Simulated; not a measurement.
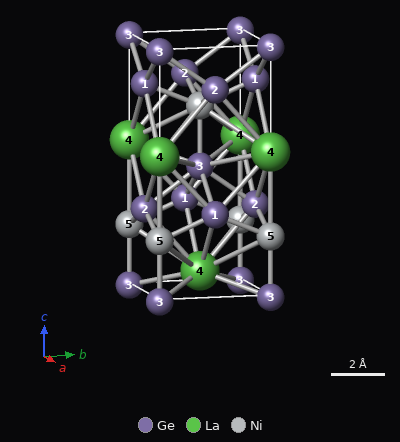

Figure 1. The starting structure (ball-and-stick view of the cell 2 times as large as that of the calculation, set on its symmetry axes, seen slightly off an axis; atoms are numbered from 1 in the order of the input). An atom can appear more than once, as a periodic image.

**Geometry relaxation of LaNiGe₃ (part 1 of 2)**

LaNiGe₃ (5 atoms in the cell), computed with DFT PBEsol, scalar-relativistic, plane waves, PAW, no spin polarisation.

The structure derives from a Materials Project entry. Figures and captions count atoms from 1; the log counts them from 0 in places.

Input file:
```yaml
crystal:
  lattice:
    - [-2.20834465, 2.20834465, 4.85713363]
    - [2.20834465, -2.20834465, 4.85713363]
    - [2.20834465, 2.20834465, -4.85713363]
  atoms:
    - { symbol: Ge, position: [0.82992614, 0.32992614, 0.5] }
    - { symbol: Ge, position: [0.32992614, 0.82992614, 0.5] }
    - { symbol: Ge, position: [0.99095645, 0.99095645, 0.0] }
    - { symbol: La, position: [0.57189948, 0.57189948, 0.0] }
    - { symbol: Ni, position: [0.23408951, 0.23408951, 0.0] }
basis:
  ecutwfc: 420
kpoints:
  mp_grid: { grid: [10, 10, 10] }
hamiltonian:
  xc: pbesol
scf:
  occupations: { method: gaussian, width: 0.05 }
output:
  forces: true
  stress: true
  eigenvalues: true
  write_density: true
  write_potential: true
  elf: true
  volumetric_format: npy
relax:
  adjacent_minimum: "off"
  f_tol: 0.005
  max_steps: 80
  cell: { stress_tol: 0.05 }
```

Launch command:
```bash
dft run input.yaml --threads 8 --pin off --max-ram 14336MiB --backend cpu --events-out ev --progress --plain --runs-dir out
```

The program's output:
```
Engine: dft, x86_64-unknown-linux-gnu
Pseudopotentials: kind: paw
Pseudopotential: Ge, paw, valence charge 14, recommended cutoff 420 eV (normal), Ge.paw
Pseudopotential: La, paw, valence charge 11, recommended cutoff 420 eV (normal), La.paw
Pseudopotential: Ni, paw, valence charge 18, recommended cutoff 420 eV (normal), Ni.paw
Functional definition: PBEsol
  exchange = pbesol_x
  correlation = pbesol_c
Crystal: 5 atoms, lattice volume = 94.749 Å³
Basis set: ecut = 420 eV, 1865 PW (Γ), exchange–correlation on 80×80×80 points (8 copies of the dense FFT grid, shifted against one another)
Bands: 43, of which v1, the nominal top of the filled ones, is band 36 counted from 1 (35 counted from 0)
Symmetry: 8 space group operations
Space group: I4mm (ITA 107), of the structure as read, at distance tolerance 4.6e-5 Å
k-points: 102 of 1000 (time reversal used)
Non-local potential: Ge, projectors of the file, l = 0: 2, l = 1: 2, l = 2: 3, l = 3: 1
Non-local potential: La, projectors of the file, l = 0: 3, l = 1: 2, l = 2: 2, l = 3: 3
Non-local potential: Ni, projectors of the file, l = 0: 3, l = 1: 2, l = 2: 3, l = 3: 1
PAW form: soft (Blöchl's): semilocal exchange-correlation on the pseudo side does not see the compensation charge
PAW frozen core: Ge, regenerated for the run's functional, and the local potential with it (the file was generated under x = pbe(κ = 0.804, μ = 0.2195149727645171), c = pbe(β = 0.06672455060314922))
PAW frozen core: La, regenerated for the run's functional, and the local potential with it (the file was generated under x = pbe(κ = 0.804, μ = 0.2195149727645171), c = pbe(β = 0.06672455060314922))
PAW frozen core: Ni, regenerated for the run's functional, and the local potential with it (the file was generated under x = pbe(κ = 0.804, μ = 0.2195149727645171), c = pbe(β = 0.06672455060314922))
PAW one-centre angular grid: Ge, 590 points (default); XC on 64 Gauss nodes
PAW one-centre angular grid: La, 590 points (default); XC on 64 Gauss nodes
PAW one-centre angular grid: Ni, 590 points (default); XC on 64 Gauss nodes
Initial density: superposition of atomic densities (neutral atoms: chi_scale 0, normalization atom), corrected by the library's trained network
Initial wavefunctions: pseudopotential atomic-orbital guess
Functional: x = pbesol(κ = 0.804, μ = 0.12345679012345678), c = pbesol(β = 0.046)
SCF iter   1: F=—  HF=-24730.193473 eV  |F-HF|=—  |Δ(HF+E_count)|=         —  Δρ=1.35e-2  dr2=1.26e-1  ethr=1.77e-3  ⟨swp⟩=6.0  Hψ=15003  notcnv=0
preconditioner: auto → Kerker (q_TF=auto, 2.600 Å⁻¹)  [metal: Δε(μ)=0.020 eV  Ē_g=16.920 eV  σ=0.050 eV  W_gap=0.22  n_scr=32 (ndim 8)  ℏωp=29.8 eV  f_vac=0.000  D(μ)=1.72/eV (n_scr^D=10)]
SCF iter   2: F=—  HF=-24730.182728 eV  |F-HF|=—  |Δ(HF+E_count)|=   1.07e-2  Δρ=2.82e-3  dr2=6.78e-3  ethr=1.77e-4  ⟨swp⟩=2.0  Hψ=8440  notcnv=0  defer=129
SCF iter   3: F=—  HF=-24730.182041 eV  |F-HF|=—  |Δ(HF+E_count)|=   6.86e-4  Δρ=1.18e-3  dr2=1.43e-3  ethr=9.55e-6  ⟨swp⟩=1.9  Hψ=5208  notcnv=0  defer=129
SCF iter   4: F=—  HF=-24730.181868 eV  |F-HF|=—  |Δ(HF+E_count)|=   1.73e-4  Δρ=2.79e-4  dr2=8.27e-5  ethr=2.02e-6  ⟨swp⟩=2.0  Hψ=7014  notcnv=0  defer=129
SCF iter   5: F=—  HF=-24730.181858 eV  |F-HF|=—  |Δ(HF+E_count)|=   1.00e-5  Δρ=1.83e-4  dr2=2.75e-5  ethr=1.16e-7  ⟨swp⟩=2.1  Hψ=7353  notcnv=0  defer=129
SCF iter   6: F=—  HF=-24730.181846 eV  |F-HF|=—  |Δ(HF+E_count)|=   1.23e-5  Δρ=5.22e-5  dr2=2.54e-6  ethr=3.88e-8  ⟨swp⟩=2.0  Hψ=7283  notcnv=0  defer=129
SCF iter   7: F=—  HF=-24730.181846 eV  |F-HF|=—  |Δ(HF+E_count)|=   1.41e-7  Δρ=1.48e-5  dr2=3.46e-7  ethr=3.57e-9  ⟨swp⟩=2.1  Hψ=7673  notcnv=0  defer=129
SCF iter   8: F=-24730.181846 eV  HF=-24730.181846 eV  |F-HF|=2.38e-8  |Δ(HF+E_count)|=   7.40e-8  Δρ=6.37e-6  dr2=4.34e-8  ethr=1.41e-10  ⟨swp⟩=13.8  Hψ=32651  notcnv=0
SCF 1 converged in 8 iterations: F = -24730.181846 eV  dr2 = 4.34e-8
  greatest PAW one-centre occupation: 1.001 electrons in one spin orbital (limit 2), on the Ni atom at site 4 (counted from 0), in its partial waves of l = 1
relax step   1: F+E_penalty+E_count = -24730.18184594 eV  Δ(F+E_penalty+E_count) = +0.000e0 eV  max|allowed force component| = 1.338e-1 eV/Å  Δτ_max = 0.0000 Å  P = -3.249 GPa  Ω = 94.749 Å³  (8 SCF iters, dr2 threshold 1.00e-7 eV, accepted)
Crystal: 5 atoms, lattice volume = 91.248 Å³
Basis set: ecut = 420 eV, 1769 PW (Γ), exchange–correlation on 80×80×80 points (8 copies of the dense FFT grid, shifted against one another)
Initial density: handed on by an earlier stage of this run
Initial wavefunctions: those handed on with the density
iter 1 solved again at ethr=1.46e-5 eV; its pass at ethr=3.10e-3 eV (dr2=1.04e-2 eV) is discarded
SCF iter   1: F=—  HF=-24730.216531 eV  |F-HF|=—  |Δ(HF+E_count)|=         —  Δρ=2.65e-3  dr2=1.06e-2  ethr=1.46e-5  ⟨swp⟩=2.0  Hψ=21059  notcnv=0
preconditioner: auto → Kerker (q_TF=auto, 2.617 Å⁻¹)  [metal: Δε(μ)=0.020 eV  Ē_g=17.033 eV  σ=0.050 eV  W_gap=0.22  n_scr=30 (ndim 8)  ℏωp=30.4 eV  f_vac=0.000  D(μ)=1.76/eV (n_scr^D=10)]
SCF iter   2: F=—  HF=-24730.214822 eV  |F-HF|=—  |Δ(HF+E_count)|=   1.71e-3  Δρ=1.23e-3  dr2=3.69e-3  ethr=1.46e-5  ⟨swp⟩=2.4  Hψ=6610  notcnv=0
SCF iter   3: F=—  HF=-24730.213965 eV  |F-HF|=—  |Δ(HF+E_count)|=   8.57e-4  Δρ=5.67e-4  dr2=4.90e-4  ethr=5.19e-6  ⟨swp⟩=2.0  Hψ=6177  notcnv=0
SCF iter   4: F=—  HF=-24730.213793 eV  |F-HF|=—  |Δ(HF+E_count)|=   1.72e-4  Δρ=1.75e-4  dr2=3.83e-5  ethr=6.91e-7  ⟨swp⟩=2.0  Hψ=7802  notcnv=0
SCF iter   5: F=—  HF=-24730.213784 eV  |F-HF|=—  |Δ(HF+E_count)|=   8.46e-6  Δρ=7.09e-5  dr2=5.76e-6  ethr=5.39e-8  ⟨swp⟩=2.0  Hψ=7357  notcnv=0
SCF iter   6: F=—  HF=-24730.213783 eV  |F-HF|=—  |Δ(HF+E_count)|=   1.02e-6  Δρ=4.40e-5  dr2=1.65e-6  ethr=8.11e-9  ⟨swp⟩=2.0  Hψ=7521  notcnv=0
SCF iter   7: F=-24730.213783 eV  HF=-24730.213783 eV  |F-HF|=1.33e-7  |Δ(HF+E_count)|=   2.68e-7  Δρ=1.26e-5  dr2=1.54e-7  ethr=7.04e-10  ⟨swp⟩=10.7  Hψ=33348  notcnv=0
SCF 2 converged in 7 iterations: F = -24730.213783 eV  dr2 = 1.54e-7
  Residual-converged pass: ⟨swp⟩=1.0  Hψ=4796  notcnv=0  max |occ|·‖R‖ = 7.1e-9 eV (tolerance 1.0e-8 eV)  dr2=1.54e-7  dr2_onsite=4.94e-8  max |Δocc| = 8.0e-11
relax step   2: F+E_penalty+E_count = -24730.21378267 eV  Δ(F+E_penalty+E_count) = -3.194e-2 eV  max|allowed force component| = 1.667e-1 eV/Å  Δτ_max = 0.0085 Å  P = +0.380 GPa  Ω = 91.248 Å³  energy of the carried Pulay correction = +5.819e-4 eV  (7 SCF iters, dr2 threshold 5.00e-7 eV, accepted)
Crystal: 5 atoms, lattice volume = 91.580 Å³
Basis set: ecut = 420 eV, 1801 PW (Γ), exchange–correlation on 80×80×80 points (8 copies of the dense FFT grid, shifted against one another)
iter 1 solved again at ethr=2.15e-6 eV; its pass at ethr=3.10e-3 eV (dr2=1.53e-3 eV) is discarded
SCF iter   1: F=—  HF=-24730.216218 eV  |F-HF|=—  |Δ(HF+E_count)|=         —  Δρ=8.69e-4  dr2=1.47e-3  ethr=2.15e-6  ⟨swp⟩=2.0  Hψ=19333  notcnv=0
preconditioner: auto → Kerker (q_TF=auto, 2.615 Å⁻¹)  [metal: Δε(μ)=0.021 eV  Ē_g=17.081 eV  σ=0.050 eV  W_gap=0.24  n_scr=30 (ndim 8)  ℏωp=30.3 eV  f_vac=0.000  D(μ)=1.77/eV (n_scr^D=10)]
SCF iter   2: F=—  HF=-24730.216021 eV  |F-HF|=—  |Δ(HF+E_count)|=   1.97e-4  Δρ=4.97e-4  dr2=6.78e-4  ethr=2.08e-6  ⟨swp⟩=1.0  Hψ=4386  notcnv=0
SCF iter   3: F=—  HF=-24730.215838 eV  |F-HF|=—  |Δ(HF+E_count)|=   1.83e-4  Δρ=2.03e-4  dr2=4.54e-5  ethr=9.56e-7  ⟨swp⟩=2.0  Hψ=6004  notcnv=0
SCF iter   4: F=—  HF=-24730.215806 eV  |F-HF|=—  |Δ(HF+E_count)|=   3.25e-5  Δρ=8.95e-5  dr2=5.45e-6  ethr=6.39e-8  ⟨swp⟩=2.0  Hψ=7794  notcnv=0
iter 5 did not close the SCF: its close was put off for the readings that it lacked (scf_convergence_deferred on its scf_iter line)
SCF iter   5: F=-24730.215805 eV  HF=-24730.215806 eV  |F-HF|=1.70e-7  |Δ(HF+E_count)|=   2.93e-7  Δρ=1.58e-5  dr2=3.24e-7  ethr=7.68e-9  ⟨swp⟩=2.0  Hψ=5219  notcnv=0
SCF iter   6: F=-24730.215805 eV  HF=-24730.215806 eV  |F-HF|=4.43e-8  |Δ(HF+E_count)|=   3.05e-8  Δρ=7.14e-6  dr2=3.83e-8  ethr=4.56e-10  ⟨swp⟩=8.3  Hψ=31737  notcnv=0
SCF 3 converged in 6 iterations: F = -24730.215805 eV  dr2 = 3.83e-8
relax step   3: F+E_penalty+E_count = -24730.21580547 eV  Δ(F+E_penalty+E_count) = -2.023e-3 eV  max|allowed force component| = 5.803e-2 eV/Å  Δτ_max = 0.0111 Å  P = -0.034 GPa  Ω = 91.580 Å³  energy of the carried Pulay correction = +5.258e-4 eV  (6 SCF iters, dr2 threshold 5.00e-7 eV, accepted)
Crystal: 5 atoms, lattice volume = 91.599 Å³
iter 1 solved again at ethr=8.15e-7 eV; its pass at ethr=3.10e-3 eV (dr2=5.79e-4 eV) is discarded
SCF iter   1: F=—  HF=-24730.216329 eV  |F-HF|=—  |Δ(HF+E_count)|=         —  Δρ=5.18e-4  dr2=5.71e-4  ethr=8.15e-7  ⟨swp⟩=2.0  Hψ=16021  notcnv=0
preconditioner: auto → Kerker (q_TF=auto, 2.615 Å⁻¹)  [metal: Δε(μ)=0.022 eV  Ē_g=17.080 eV  σ=0.050 eV  W_gap=0.24  n_scr=30 (ndim 8)  ℏωp=30.3 eV  f_vac=0.000  D(μ)=1.77/eV (n_scr^D=10)]
SCF iter   2: F=—  HF=-24730.216253 eV  |F-HF|=—  |Δ(HF+E_count)|=   7.59e-5  Δρ=2.65e-4  dr2=2.35e-4  ethr=8.04e-7  ⟨swp⟩=1.0  Hψ=4387  notcnv=0
SCF iter   3: F=—  HF=-24730.216189 eV  |F-HF|=—  |Δ(HF+E_count)|=   6.40e-5  Δρ=1.57e-4  dr2=2.87e-5  ethr=3.31e-7  ⟨swp⟩=2.0  Hψ=5907  notcnv=0
SCF iter   4: F=—  HF=-24730.216163 eV  |F-HF|=—  |Δ(HF+E_count)|=   2.58e-5  Δρ=5.24e-5  dr2=2.09e-6  ethr=4.05e-8  ⟨swp⟩=2.0  Hψ=7034  notcnv=0
iter 5 did not close the SCF: its close was put off for the readings that it lacked (scf_convergence_deferred on its scf_iter line)
SCF iter   5: F=-24730.216163 eV  HF=-24730.216163 eV  |F-HF|=4.01e-8  |Δ(HF+E_count)|=   1.92e-7  Δρ=8.95e-6  dr2=6.87e-8  ethr=2.94e-9  ⟨swp⟩=2.3  Hψ=6811  notcnv=0
SCF iter   6: F=-24730.216163 eV  HF=-24730.216163 eV  |F-HF|=4.29e-8  |Δ(HF+E_count)|=   2.11e-9  Δρ=5.95e-6  dr2=2.51e-8  ethr=9.67e-11  ⟨swp⟩=7.8  Hψ=29083  notcnv=0
SCF 4 converged in 6 iterations: F = -24730.216163 eV  dr2 = 2.51e-8
relax step   4: F+E_penalty+E_count = -24730.21616299 eV  Δ(F+E_penalty+E_count) = -3.575e-4 eV  max|allowed force component| = 1.639e-2 eV/Å  Δτ_max = 0.0071 Å  P = -0.023 GPa  Ω = 91.599 Å³  energy of the carried Pulay correction = +5.226e-4 eV  (6 SCF iters, dr2 threshold 2.10e-7 eV, accepted)
Crystal: 5 atoms, lattice volume = 91.584 Å³
iter 1 solved again at ethr=1.08e-7 eV; its pass at ethr=3.10e-3 eV (dr2=7.65e-5 eV) is discarded
SCF iter   1: F=—  HF=-24730.216240 eV  |F-HF|=—  |Δ(HF+E_count)|=         —  Δρ=2.12e-4  dr2=7.53e-5  ethr=1.08e-7  ⟨swp⟩=2.0  Hψ=19529  notcnv=0
preconditioner: auto → Kerker (q_TF=auto, 2.615 Å⁻¹)  [metal: Δε(μ)=0.022 eV  Ē_g=17.082 eV  σ=0.050 eV  W_gap=0.24  n_scr=30 (ndim 8)  ℏωp=30.3 eV  f_vac=0.000  D(μ)=1.76/eV (n_scr^D=10)]
SCF iter   2: F=—  HF=-24730.216233 eV  |F-HF|=—  |Δ(HF+E_count)|=   7.74e-6  Δρ=1.02e-4  dr2=2.79e-5  ethr=1.06e-7  ⟨swp⟩=1.0  Hψ=4389  notcnv=0
SCF iter   3: F=—  HF=-24730.216228 eV  |F-HF|=—  |Δ(HF+E_count)|=   5.08e-6  Δρ=6.67e-5  dr2=5.18e-6  ethr=3.93e-8  ⟨swp⟩=2.0  Hψ=6069  notcnv=0
SCF iter   4: F=—  HF=-24730.216204 eV  |F-HF|=—  |Δ(HF+E_count)|=   2.37e-5  Δρ=1.89e-5  dr2=3.28e-7  ethr=7.29e-9  ⟨swp⟩=2.0  Hψ=6942  notcnv=0
iter 5 did not close the SCF: its close was put off for the readings that it lacked (scf_convergence_deferred on its scf_iter line)
SCF iter   5: F=-24730.216204 eV  HF=-24730.216204 eV  |F-HF|=9.14e-9  |Δ(HF+E_count)|=   4.87e-8  Δρ=3.40e-6  dr2=7.89e-9  ethr=4.62e-10  ⟨swp⟩=2.2  Hψ=6932  notcnv=0
SCF iter   6: F=-24730.216204 eV  HF=-24730.216204 eV  |F-HF|=9.77e-9  |Δ(HF+E_count)|=  9.64e-10  Δρ=2.91e-6  dr2=6.57e-9  ethr=1.11e-11  ⟨swp⟩=6.9  Hψ=27534  notcnv=0
SCF 5 converged in 6 iterations: F = -24730.216204 eV  dr2 = 6.57e-9
relax step   5: F+E_penalty+E_count = -24730.21620383 eV  Δ(F+E_penalty+E_count) = -4.084e-5 eV  max|allowed force component| = 1.207e-3 eV/Å  Δτ_max = 0.0024 Å  P = +0.008 GPa  Ω = 91.584 Å³  energy of the carried Pulay correction = +5.252e-4 eV  (6 SCF iters, dr2 threshold 1.68e-8 eV, accepted)
Initial wavefunctions: pseudopotential atomic-orbital guess (no wavefunctions were taken with the density)
iter 1 solved again at ethr=2.85e-7 eV; its pass at ethr=3.10e-3 eV (dr2=2.03e-4 eV) is discarded
SCF iter   1: F=—  HF=-24730.215675 eV  |F-HF|=—  |Δ(HF+E_count)|=         —  Δρ=2.29e-5  dr2=7.64e-8  ethr=2.85e-7  ⟨swp⟩=3.9  Hψ=27586  notcnv=0
eigensolver tolerance schedule: the retry pair's looser diagonalisation over-reported the residual by 2650.56 of it (diagonalisation noise at 0.32 of the residual, at the tolerance the schedule requests for it); recorded, not acted on — ethr = c·dr2/N_el stays at c = 1.0e-1
preconditioner: auto → Kerker (q_TF=auto, 2.615 Å⁻¹)  [metal: Δε(μ)=0.022 eV  Ē_g=17.083 eV  σ=0.050 eV  W_gap=0.24  n_scr=30 (ndim 8)  ℏωp=30.3 eV  f_vac=0.000  D(μ)=1.76/eV (n_scr^D=10)]
SCF iter   2: F=—  HF=-24730.215656 eV  |F-HF|=—  |Δ(HF+E_count)|=   1.84e-5  Δρ=1.97e-5  dr2=1.88e-7  ethr=1.08e-10  ⟨swp⟩=3.1  Hψ=9094  notcnv=0
SCF iter   3: F=—  HF=-24730.215656 eV  |F-HF|=—  |Δ(HF+E_count)|=   1.46e-8  Δρ=8.08e-6  dr2=2.99e-8  ethr=1.08e-10  ⟨swp⟩=2.0  Hψ=7459  notcnv=0
SCF iter   4: F=—  HF=-24730.215656 eV  |F-HF|=—  |Δ(HF+E_count)|=   9.44e-9  Δρ=2.16e-6  dr2=3.25e-9  ethr=4.21e-11  ⟨swp⟩=3.0  Hψ=7645  notcnv=0
SCF iter   5: F=—  HF=-24730.215656 eV  |F-HF|=—  |Δ(HF+E_count)|=  5.09e-11  Δρ=1.45e-6  dr2=1.25e-9  ethr=4.58e-12  ⟨swp⟩=2.0  Hψ=7646  notcnv=0
SCF iter   6: F=-24730.215656 eV  HF=-24730.215656 eV  |F-HF|=7.28e-12  |Δ(HF+E_count)|=  2.73e-10  Δρ=1.36e-7  dr2=1.27e-11  ethr=1.00e-12  ⟨swp⟩=6.3  Hψ=24286  notcnv=0
SCF 6 converged in 6 iterations: F = -24730.215656 eV  dr2 = 1.27e-11
relax step   6: F+E_penalty+E_count = -24730.21565645 eV  Δ(F+E_penalty+E_count) = +5.474e-4 eV  max|allowed force component| = 1.231e-3 eV/Å  Δτ_max = 0.0000 Å  P = +0.012 GPa  Ω = 91.584 Å³  stress off target by 2.62e-2 GPa  SCF on the basis re-selected at this cell (its energy is not comparable with the rows above)  (6 SCF iters)
```

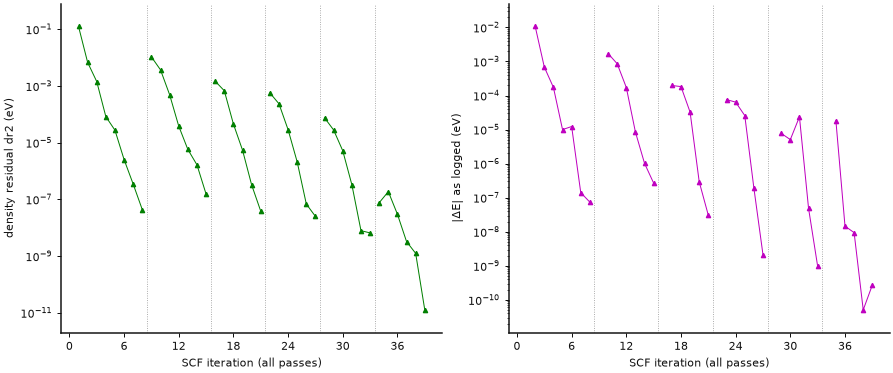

Figure 2. Convergence of the self-consistent field: density residual dr2 and size of the energy change against the SCF iteration. The dotted lines part the SCF passes of the relaxation: geometry steps, rejected trials and re-solves on a re-selected basis. The 6 passes take 6 to 8 iterations each, 39 in all.

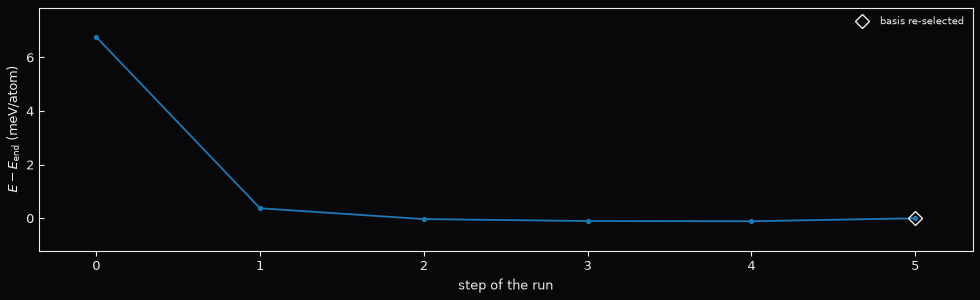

Figure 3. Progress of the relaxation, step by step (the first geometry is step 0 here and step 1 in the log).

The PBEsol cell relaxation behind this (5 atoms in its input) took 23 s of wall time on 8 threads of Intel Xeon 6975P-C (Granite Rapids), with a peak memory of 0.82 GiB. The host was shared, and the program was a development build.
